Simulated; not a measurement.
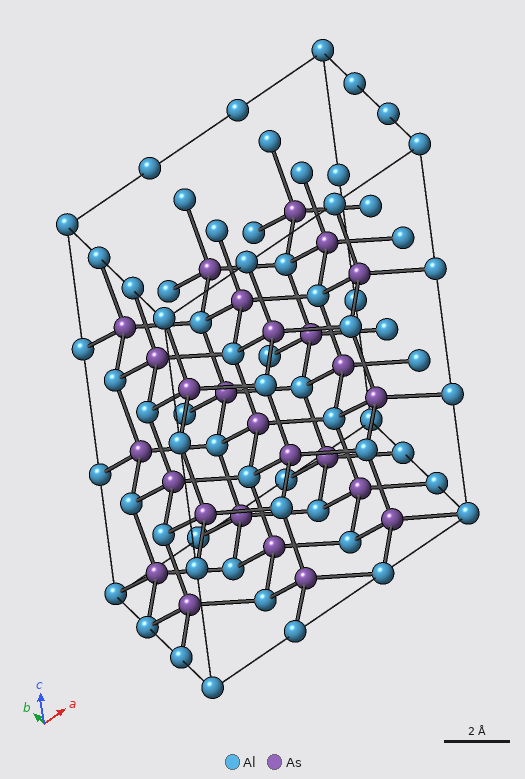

Drawn in the ball-and-stick manner and seen slightly off an axis. The wireframe shows the simulation cell.

The composition is Al27As26.

Q: What are the neighbours of As?

A: Each As has four Al in a tetrahedral arrangement at about 2.4 Å.

Q: Is the bonded network molecular, chain-like, layered or three-dimensional?

A: The bonds build a three-dimensional framework.

Provenance: a structure as deposited in the Crystallography Open Database, repeated into a supercell with a point defect put in. Earlier steps of the study, as a rule a relaxation of our own, may have changed the cell and positions, so they can lie some per cent off the listed ones. A calculation with the program used it as input.

Cost: the run behind this (53 atoms in its input) needed 3.6 min of wall time on 4 threads of Arm Neoverse V1, with a peak memory of 8 GiB. The host was shared, so the time is rough. The program was a development build.
